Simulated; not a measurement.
**Geometry relaxation of C12H (part 1 of 2)**

C12H (slab, 13 atoms in the cell), computed with DFT PBE, scalar-relativistic, plane waves, PAW, PAW set soft_1, no spin polarisation.

The structure derives from a Materials Project entry. The input holds or restrains some coordinates. Forces given for the steps count only the free coordinates.

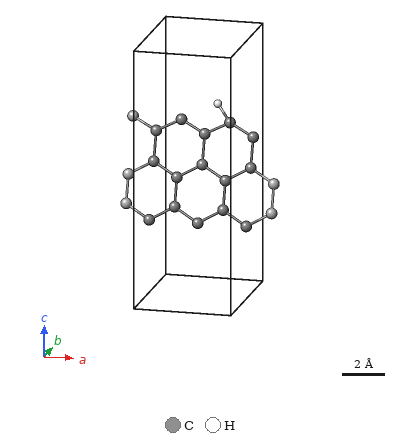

The structure as given in the input (ball-and-stick view of the cell of the calculation, with the vacuum cut short, seen slightly off an axis; neighbours outside the cell are drawn fainter). An atom can appear more than once, as a periodic image. Near neighbours in the periodic cell (some may lie outside the picture): C has 2 C at 1.38 to 1.42 Å; C has 3 C at 1.38 to 1.49 Å; C has 2 C at 1.38 Å and 1 H at 1.09 Å; H has 1 C at 1.09 Å.

The input:
```yaml
crystal:
  lattice:
    - [4.9326910638, 0.0, 0.0]
    - [-1.2331727659, 8.7858796652, 0.0]
    - [0.0, 0.0, 20.2907143276]
  atoms:
    - { symbol: C, position: [0.0197005045, 0.0788020181, 0.1971345087] }
    - { symbol: C, position: [0.5197005045, 0.0788020181, 0.1971345087] }
    - { symbol: C, position: [0.2746256306, 0.0985025226, 0.2311704171] }
    - { symbol: C, position: [0.7746256306, 0.0985025226, 0.2311704171] }
    - { symbol: C, position: [0.2844758829, 0.1379035317, 0.2992422339] }
    - { symbol: C, position: [0.7844758829, 0.1379035317, 0.2992422339] }
    - { symbol: C, position: [0.0392966974, 0.1571967136, 0.3324023517] }
    - { symbol: C, position: [0.5392966974, 0.1571967136, 0.3324023517] }
    - { symbol: C, position: [0.0496769426, 0.1987212268, 0.4035397394] }
    - { symbol: C, position: [0.5496769426, 0.1987212268, 0.4035397394] }
    - { symbol: C, position: [0.3040736089, 0.2163107297, 0.4332382875] }
    - { symbol: C, position: [0.8040736089, 0.2163107297, 0.4332382875] }
    - { symbol: H, position: [0.6790736089, 0.2163107297, 0.477239545] }
basis:
  ecutwfc: 420
kpoints:
  mp_grid: { grid: [6, 3, 1] }
hamiltonian:
  xc: pbe
  pseudopotentials: { kind: paw, paw: { folder: soft_1 } }
scf:
  occupations: { method: gaussian, width: 0.1 }
output:
  forces: true
  eigenvalues: true
relax:
  adjacent_minimum: "off"
  f_tol: 0.025
  max_steps: 16
  constraints:
    - { sites: [0, 1, 2, 3, 4, 5, 6, 7, 8, 9, 10, 11] }
    - { sites: [12], fix: xy }
efield:
  axis: 3
  dipole_correction: true
  ramp_width: 0.04
```

Run as:
```bash
dft run input.yaml --threads 4 --pin off --max-ram 12288MiB --backend cpu --events-out ev --progress --plain --runs-dir out
```

Log:
```
Engine: dft, aarch64-unknown-linux-gnu
Pseudopotentials: kind: paw
Pseudopotential: C, paw, valence charge 4, recommended cutoff 420 eV (normal), [file]
Pseudopotential: H, paw, valence charge 1, recommended cutoff 420 eV (normal), [file]
Functional definition: PBE
  parameter kappa = 0.804
  parameter beta = 0.06672455060314922
  exchange = pbe_x(kappa = kappa, mu = beta*pi^2/3)
  correlation = pbe_c(beta = beta)
Crystal: 13 atoms, lattice volume = 879.360 Å³
Basis set: ecut = 420 eV, 17169 PW (Γ), exchange–correlation on 72×120×288 points (8 copies of the dense FFT grid, shifted against one another)
Bands: 38, of which v1, the nominal top of the filled ones, is band 25 counted from 1 (24 counted from 0)
Symmetry: 1 space group operations
Space group: P1 (ITA 1), of the structure as read, at distance tolerance 9.6e-5 Å
k-points: 10 of 18 (time reversal used)
Non-local potential: C, projectors of the file, l = 0: 2, l = 1: 2, l = 2: 1
Non-local potential: H, projectors of the file, l = 0: 2, l = 1: 1
PAW form: soft (Blöchl's): semilocal exchange-correlation on the pseudo side does not see the compensation charge
PAW one-centre angular grid: C, 110 points (default); XC on 64 Gauss nodes
PAW one-centre angular grid: H, 110 points (default); XC on 64 Gauss nodes
Initial density: superposition of atomic densities (neutral atoms: chi_scale 0, normalization atom)
Initial wavefunctions: pseudopotential atomic-orbital guess
Functional: x = pbe(κ = 0.804, μ = 0.2195149727645171), c = pbe(β = 0.06672455060314922)
SCF iter   1: F=—  HF=-3022.880782 eV  |F-HF|=—  |Δ(HF+E_count)|=         —  Δρ=4.49e-2  dr2=1.67e1  ethr=3.10e-3  p=-0.000 e·Å  D=-1.15e-7 V/Å  ΔV_dip=0.00 eV  dr2_dipole=1.34e-2  V_vac-E_F(+/−)=8.69/8.69 eV  ⟨swp⟩=8.8  Hψ=2227  notcnv=0  defer=39
efield: sawtooth ramp at fractional position 0.8172 (placed from the atoms, in the widest stretch of the axis that holds none; the zero of the levels goes with the place), width 0.0400; the density the first Hamiltonian is built on has a dipole p = -0.000 e·Å; the dipole correction subtracts the counter field D = -1.15e-7 V/Å, which shifts the + side's vacuum level by +0.00 eV against the − side's; the planar-averaged density in the ramp window peaks in size at 2.8e-7 e/Å³
preconditioner: auto → LDOS  [metal: Δε(μ)=0.115 eV  Ē_g=13.812 eV  σ=0.100 eV  W_gap=0.48  n_scr=76 (ndim 8)  ℏωp=8.5 eV  f_vac=0.771  D(μ)=7.49/eV (n_scr^D=22)  β→1.0]
SCF iter   2: F=—  HF=-3016.361708 eV  |F-HF|=—  |Δ(HF+E_count)|=    6.52e0  Δρ=1.55e-2  dr2=5.63e0  ethr=3.10e-3  p=0.478 e·Å  D=9.85e-2 V/Å  ΔV_dip=-2.00 eV  dr2_dipole=1.01e0  V_vac-E_F(+/−)=5.00/7.00 eV  ⟨swp⟩=4.9  Hψ=1047  notcnv=0  defer=61
SCF iter   3: F=—  HF=-3016.059671 eV  |F-HF|=—  |Δ(HF+E_count)|=   3.02e-1  Δρ=7.75e-3  dr2=2.04e0  ethr=3.10e-3  p=0.274 e·Å  D=5.65e-2 V/Å  ΔV_dip=-1.15 eV  dr2_dipole=3.17e-1  V_vac-E_F(+/−)=5.67/6.81 eV  ⟨swp⟩=3.7  Hψ=777  notcnv=0  defer=67
SCF iter   4: F=—  HF=-3015.988758 eV  |F-HF|=—  |Δ(HF+E_count)|=   7.09e-2  Δρ=3.26e-3  dr2=1.55e-1  ethr=3.10e-3  p=0.255 e·Å  D=5.24e-2 V/Å  ΔV_dip=-1.06 eV  dr2_dipole=5.10e-3  V_vac-E_F(+/−)=5.46/6.52 eV  ⟨swp⟩=2.1  Hψ=361  notcnv=0  defer=67
SCF iter   5: F=—  HF=-3015.977417 eV  |F-HF|=—  |Δ(HF+E_count)|=   1.13e-2  Δρ=2.31e-3  dr2=8.99e-2  ethr=3.16e-4  p=0.237 e·Å  D=4.88e-2 V/Å  ΔV_dip=-0.99 eV  dr2_dipole=5.94e-3  V_vac-E_F(+/−)=5.29/6.28 eV  ⟨swp⟩=2.7  Hψ=706  notcnv=0  defer=64
SCF iter   6: F=—  HF=-3015.965043 eV  |F-HF|=—  |Δ(HF+E_count)|=   1.24e-2  Δρ=1.02e-3  dr2=3.80e-2  ethr=1.83e-4  p=0.231 e·Å  D=4.74e-2 V/Å  ΔV_dip=-0.96 eV  dr2_dipole=9.17e-3  V_vac-E_F(+/−)=5.23/6.19 eV  ⟨swp⟩=2.0  Hψ=562  notcnv=0  defer=64
SCF iter   7: F=—  HF=-3015.963150 eV  |F-HF|=—  |Δ(HF+E_count)|=   1.89e-3  Δρ=5.60e-4  dr2=9.78e-3  ethr=7.76e-5  p=0.216 e·Å  D=4.45e-2 V/Å  ΔV_dip=-0.90 eV  dr2_dipole=2.33e-3  V_vac-E_F(+/−)=5.22/6.13 eV  ⟨swp⟩=1.3  Hψ=322  notcnv=0  defer=64
SCF iter   8: F=—  HF=-3015.962842 eV  |F-HF|=—  |Δ(HF+E_count)|=   3.08e-4  Δρ=3.19e-4  dr2=1.54e-3  ethr=2.00e-5  p=0.206 e·Å  D=4.24e-2 V/Å  ΔV_dip=-0.86 eV  dr2_dipole=5.56e-5  V_vac-E_F(+/−)=5.24/6.10 eV  ⟨swp⟩=1.2  Hψ=382  notcnv=0  defer=64
SCF iter   9: F=—  HF=-3015.962655 eV  |F-HF|=—  |Δ(HF+E_count)|=   1.87e-4  Δρ=1.65e-4  dr2=2.93e-4  ethr=3.15e-6  p=0.202 e·Å  D=4.16e-2 V/Å  ΔV_dip=-0.84 eV  dr2_dipole=4.83e-7  V_vac-E_F(+/−)=5.25/6.09 eV  ⟨swp⟩=2.0  Hψ=485  notcnv=0  defer=64
SCF iter  10: F=—  HF=-3015.962659 eV  |F-HF|=—  |Δ(HF+E_count)|=   3.81e-6  Δρ=8.95e-5  dr2=1.07e-4  ethr=5.98e-7  p=0.202 e·Å  D=4.16e-2 V/Å  ΔV_dip=-0.84 eV  dr2_dipole=8.00e-6  V_vac-E_F(+/−)=5.25/6.10 eV  ⟨swp⟩=2.0  Hψ=504  notcnv=0  defer=64
SCF iter  11: F=—  HF=-3015.962675 eV  |F-HF|=—  |Δ(HF+E_count)|=   1.64e-5  Δρ=4.67e-5  dr2=5.11e-5  ethr=2.18e-7  p=0.203 e·Å  D=4.17e-2 V/Å  ΔV_dip=-0.85 eV  dr2_dipole=7.38e-6  V_vac-E_F(+/−)=5.25/6.10 eV  ⟨swp⟩=3.0  Hψ=547  notcnv=0  defer=64
SCF iter  12: F=-3015.962670 eV  HF=-3015.962676 eV  |F-HF|=6.39e-6  |Δ(HF+E_count)|=   1.34e-6  Δρ=2.08e-5  dr2=8.94e-6  ethr=3.19e-8  p=0.203 e·Å  D=4.17e-2 V/Å  ΔV_dip=-0.85 eV  dr2_dipole=1.07e-6  V_vac-E_F(+/−)=5.25/6.10 eV  ⟨swp⟩=25.9  Hψ=3434  notcnv=0
SCF 1 converged in 12 iterations: F = -3015.962670 eV  dr2 = 8.94e-6
  greatest PAW one-centre occupation: 0.696 electrons in one spin orbital (limit 2), on the C atom at site 0 (counted from 0), in its partial waves of l = 0
relax step   1: F+E_penalty+E_count = -3015.96266995 eV  Δ(F+E_penalty+E_count) = +0.000e0 eV  max|allowed force component| = 2.815e0 eV/Å  Δτ_max = 0.0000 Å  (12 SCF iters, dr2 threshold 1.56e-5 eV, accepted)
Initial density: handed on by an earlier stage of this run
Initial wavefunctions: those handed on with the density
iter 1 solved again at ethr=4.42e-5 eV; its pass at ethr=3.10e-3 eV (dr2=2.17e-2 eV) is discarded
SCF iter   1: F=—  HF=-3016.096177 eV  |F-HF|=—  |Δ(HF+E_count)|=         —  Δρ=1.90e-3  dr2=2.20e-2  ethr=4.42e-5  p=0.203 e·Å  D=4.17e-2 V/Å  ΔV_dip=-0.85 eV  dr2_dipole=1.28e-4  V_vac-E_F(+/−)=5.25/6.10 eV  ⟨swp⟩=1.5  Hψ=1245  notcnv=0  defer=61
efield: sawtooth ramp at fractional position 0.8172 (handed on by an earlier solve), width 0.0400; the density the first Hamiltonian is built on has a dipole p = 0.203 e·Å; the dipole correction subtracts the counter field D = 4.17e-2 V/Å, which shifts the + side's vacuum level by -0.85 eV against the − side's; the planar-averaged density in the ramp window peaks in size at 2.7e-7 e/Å³
preconditioner: auto → LDOS  [insulator: Δε(μ)=0.182 eV  Ē_g=12.700 eV  σ=0.100 eV  W_gap=0.59  n_scr=76 (ndim 8)  ℏωp=8.8 eV  f_vac=0.795  D(μ)=6.36/eV (n_scr^D=16)  ε∞_Penn≈1.5  β→1.0]
SCF iter   2: F=—  HF=-3016.097068 eV  |F-HF|=—  |Δ(HF+E_count)|=   8.91e-4  Δρ=1.30e-3  dr2=2.17e-2  ethr=4.42e-5  p=0.206 e·Å  D=4.23e-2 V/Å  ΔV_dip=-0.86 eV  dr2_dipole=6.61e-4  V_vac-E_F(+/−)=5.24/6.10 eV  ⟨swp⟩=3.0  Hψ=585  notcnv=0  defer=61
SCF iter   3: F=—  HF=-3016.092284 eV  |F-HF|=—  |Δ(HF+E_count)|=   4.78e-3  Δρ=2.60e-4  dr2=6.47e-4  ethr=4.42e-5  p=0.203 e·Å  D=4.18e-2 V/Å  ΔV_dip=-0.85 eV  dr2_dipole=1.34e-5  V_vac-E_F(+/−)=5.25/6.10 eV  ⟨swp⟩=2.0  Hψ=544  notcnv=0  defer=61
SCF iter   4: F=-3016.092172 eV  HF=-3016.092189 eV  |F-HF|=1.72e-5  |Δ(HF+E_count)|=   9.48e-5  Δρ=4.16e-5  dr2=2.62e-5  ethr=2.04e-7  p=0.204 e·Å  D=4.20e-2 V/Å  ΔV_dip=-0.85 eV  dr2_dipole=2.11e-6  V_vac-E_F(+/−)=5.25/6.10 eV  ⟨swp⟩=15.9  Hψ=2614  notcnv=0
SCF 2 converged in 4 iterations: F = -3016.092172 eV  dr2 = 2.62e-5
  greatest PAW one-centre occupation: 0.697 electrons in one spin orbital (limit 2), on the C atom at site 0 (counted from 0), in its partial waves of l = 0
relax step   2: F+E_penalty+E_count = -3016.09217197 eV  Δ(F+E_penalty+E_count) = -1.295e-1 eV  max|allowed force component| = 1.100e0 eV/Å  Δτ_max = 0.0674 Å  (4 SCF iters, dr2 threshold 1.00e-4 eV, accepted)
SCF iter   1: F=—  HF=-3016.122786 eV  |F-HF|=—  |Δ(HF+E_count)|=         —  Δρ=1.30e-3  dr2=1.06e-2  ethr=2.54e-4  p=0.204 e·Å  D=4.20e-2 V/Å  ΔV_dip=-0.85 eV  dr2_dipole=9.83e-5  V_vac-E_F(+/−)=5.25/6.10 eV  ⟨swp⟩=2.2  Hψ=846  notcnv=0  defer=62
efield: sawtooth ramp at fractional position 0.8172 (handed on by an earlier solve), width 0.0400; the density the first Hamiltonian is built on has a dipole p = 0.204 e·Å; the dipole correction subtracts the counter field D = 4.20e-2 V/Å, which shifts the + side's vacuum level by -0.85 eV against the − side's; the planar-averaged density in the ramp window peaks in size at 7.7e-7 e/Å³
preconditioner: auto → LDOS  [insulator: Δε(μ)=0.181 eV  Ē_g=12.678 eV  σ=0.100 eV  W_gap=0.59  n_scr=76 (ndim 8)  ℏωp=8.8 eV  f_vac=0.795  D(μ)=6.39/eV (n_scr^D=16)  ε∞_Penn≈1.5  β→1.0]
SCF iter   2: F=—  HF=-3016.122718 eV  |F-HF|=—  |Δ(HF+E_count)|=   6.82e-5  Δρ=8.43e-4  dr2=8.97e-3  ethr=2.16e-5  p=0.205 e·Å  D=4.22e-2 V/Å  ΔV_dip=-0.86 eV  dr2_dipole=2.75e-4  V_vac-E_F(+/−)=5.24/6.10 eV  ⟨swp⟩=3.0  Hψ=718  notcnv=0  defer=67
SCF iter   3: F=—  HF=-3016.120808 eV  |F-HF|=—  |Δ(HF+E_count)|=   1.91e-3  Δρ=1.55e-4  dr2=2.47e-4  ethr=1.83e-5  p=0.204 e·Å  D=4.20e-2 V/Å  ΔV_dip=-0.85 eV  dr2_dipole=4.97e-6  V_vac-E_F(+/−)=5.25/6.10 eV  ⟨swp⟩=2.0  Hψ=523  notcnv=0  defer=67
SCF iter   4: F=-3016.120776 eV  HF=-3016.120778 eV  |F-HF|=2.09e-6  |Δ(HF+E_count)|=   3.03e-5  Δρ=2.90e-5  dr2=1.01e-5  ethr=1.54e-7  p=0.205 e·Å  D=4.22e-2 V/Å  ΔV_dip=-0.86 eV  dr2_dipole=9.96e-8  V_vac-E_F(+/−)=5.25/6.10 eV  ⟨swp⟩=14.4  Hψ=2441  notcnv=0
SCF 3 converged in 4 iterations: F = -3016.120776 eV  dr2 = 1.01e-5
relax step   3: F+E_penalty+E_count = -3016.12077575 eV  Δ(F+E_penalty+E_count) = -2.860e-2 eV  max|allowed force component| = 6.320e-2 eV/Å  Δτ_max = 0.0506 Å  (4 SCF iters, dr2 threshold 7.57e-5 eV, accepted)
SCF iter   1: F=—  HF=-3016.120849 eV  |F-HF|=—  |Δ(HF+E_count)|=         —  Δρ=1.02e-4  dr2=6.70e-5  ethr=1.04e-6  p=0.205 e·Å  D=4.22e-2 V/Å  ΔV_dip=-0.86 eV  dr2_dipole=2.28e-8  V_vac-E_F(+/−)=5.25/6.10 eV  ⟨swp⟩=2.0  Hψ=749  notcnv=0
efield: sawtooth ramp at fractional position 0.8172 (handed on by an earlier solve), width 0.0400; the density the first Hamiltonian is built on has a dipole p = 0.205 e·Å; the dipole correction subtracts the counter field D = 4.22e-2 V/Å, which shifts the + side's vacuum level by -0.86 eV against the − side's; the planar-averaged density in the ramp window peaks in size at 8.9e-7 e/Å³
preconditioner: auto → LDOS  [insulator: Δε(μ)=0.180 eV  Ē_g=12.684 eV  σ=0.100 eV  W_gap=0.59  n_scr=76 (ndim 8)  ℏωp=8.8 eV  f_vac=0.795  D(μ)=6.40/eV (n_scr^D=16)  ε∞_Penn≈1.5  β→1.0]
SCF iter   2: F=—  HF=-3016.120897 eV  |F-HF|=—  |Δ(HF+E_count)|=   4.77e-5  Δρ=6.13e-5  dr2=4.93e-5  ethr=1.37e-7  p=0.205 e·Å  D=4.23e-2 V/Å  ΔV_dip=-0.86 eV  dr2_dipole=2.06e-6  V_vac-E_F(+/−)=5.24/6.10 eV  ⟨swp⟩=2.9  Hψ=700  notcnv=0
SCF iter   3: F=—  HF=-3016.120889 eV  |F-HF|=—  |Δ(HF+E_count)|=   7.68e-6  Δρ=1.58e-5  dr2=2.82e-6  ethr=1.01e-7  p=0.205 e·Å  D=4.22e-2 V/Å  ΔV_dip=-0.86 eV  dr2_dipole=7.05e-11  V_vac-E_F(+/−)=5.24/6.10 eV  ⟨swp⟩=2.0  Hψ=526  notcnv=0
SCF iter   4: F=—  HF=-3016.120889 eV  |F-HF|=—  |Δ(HF+E_count)|=   3.89e-7  Δρ=7.33e-6  dr2=8.85e-7  ethr=5.76e-9  p=0.205 e·Å  D=4.22e-2 V/Å  ΔV_dip=-0.86 eV  dr2_dipole=7.14e-8  V_vac-E_F(+/−)=5.24/6.10 eV  ⟨swp⟩=2.0  Hψ=478  notcnv=0
SCF iter   5: F=—  HF=-3016.120890 eV  |F-HF|=—  |Δ(HF+E_count)|=   3.07e-7  Δρ=4.62e-6  dr2=3.08e-7  ethr=1.81e-9  p=0.205 e·Å  D=4.22e-2 V/Å  ΔV_dip=-0.86 eV  dr2_dipole=1.96e-8  V_vac-E_F(+/−)=5.24/6.10 eV  ⟨swp⟩=1.9  Hψ=321  notcnv=0
iter 6 did not close the SCF: its close was put off until two iterations running show no level that it waits for move by more than its bar (scf_convergence_deferred on its scf_iter line)
SCF iter   6: F=-3016.120890 eV  HF=-3016.120890 eV  |F-HF|=1.18e-7  |Δ(HF+E_count)|=   3.22e-7  Δρ=2.33e-6  dr2=7.26e-8  ethr=2.04e-10  p=0.205 e·Å  D=4.22e-2 V/Å  ΔV_dip=-0.86 eV  dr2_dipole=6.56e-9  V_vac-E_F(+/−)=5.24/6.10 eV  ⟨swp⟩=11.3  Hψ=1984  notcnv=0
iter 7 did not close the SCF: its close was put off until two iterations running show no level that it waits for move by more than its bar (scf_convergence_deferred on its scf_iter line)
SCF iter   7: F=-3016.120890 eV  HF=-3016.120890 eV  |F-HF|=4.11e-8  |Δ(HF+E_count)|=   1.27e-7  Δρ=6.64e-7  dr2=5.82e-9  ethr=1.48e-10  p=0.205 e·Å  D=4.22e-2 V/Å  ΔV_dip=-0.86 eV  dr2_dipole=1.08e-10  V_vac-E_F(+/−)=5.24/6.10 eV  ⟨swp⟩=7.1  Hψ=1586  notcnv=0
SCF iter   8: F=-3016.120890 eV  HF=-3016.120890 eV  |F-HF|=1.13e-8  |Δ(HF+E_count)|=   3.30e-8  Δρ=2.37e-7  dr2=6.32e-10  ethr=1.19e-11  p=0.205 e·Å  D=4.22e-2 V/Å  ΔV_dip=-0.86 eV  dr2_dipole=5.36e-13  V_vac-E_F(+/−)=5.24/6.10 eV  ⟨swp⟩=5.7  Hψ=1400  notcnv=0
SCF 4 converged in 8 iterations: F = -3016.120890 eV  dr2 = 6.32e-10
relax step   4: F+E_penalty+E_count = -3016.12089030 eV  Δ(F+E_penalty+E_count) = -1.145e-4 eV  max|allowed force component| = 1.334e-3 eV/Å  Δτ_max = 0.0035 Å  (8 SCF iters, accepted)
```

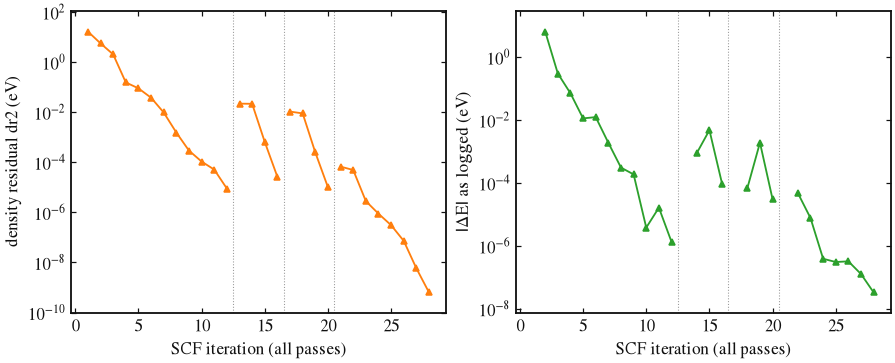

Convergence of the self-consistent field: density residual dr2 and size of the energy change against the SCF iteration. The dotted lines part the SCF passes of the relaxation: geometry steps, rejected trials and re-solves on a re-selected basis. The passes take 12, 4, 4 and 8 iterations.

The PBE relaxation behind this (13 atoms in its input) took 32 s (wall time) on 4 threads of Arm Neoverse V2, with a peak memory of 1.2 GiB. The host was shared with other jobs. The program was a development build.
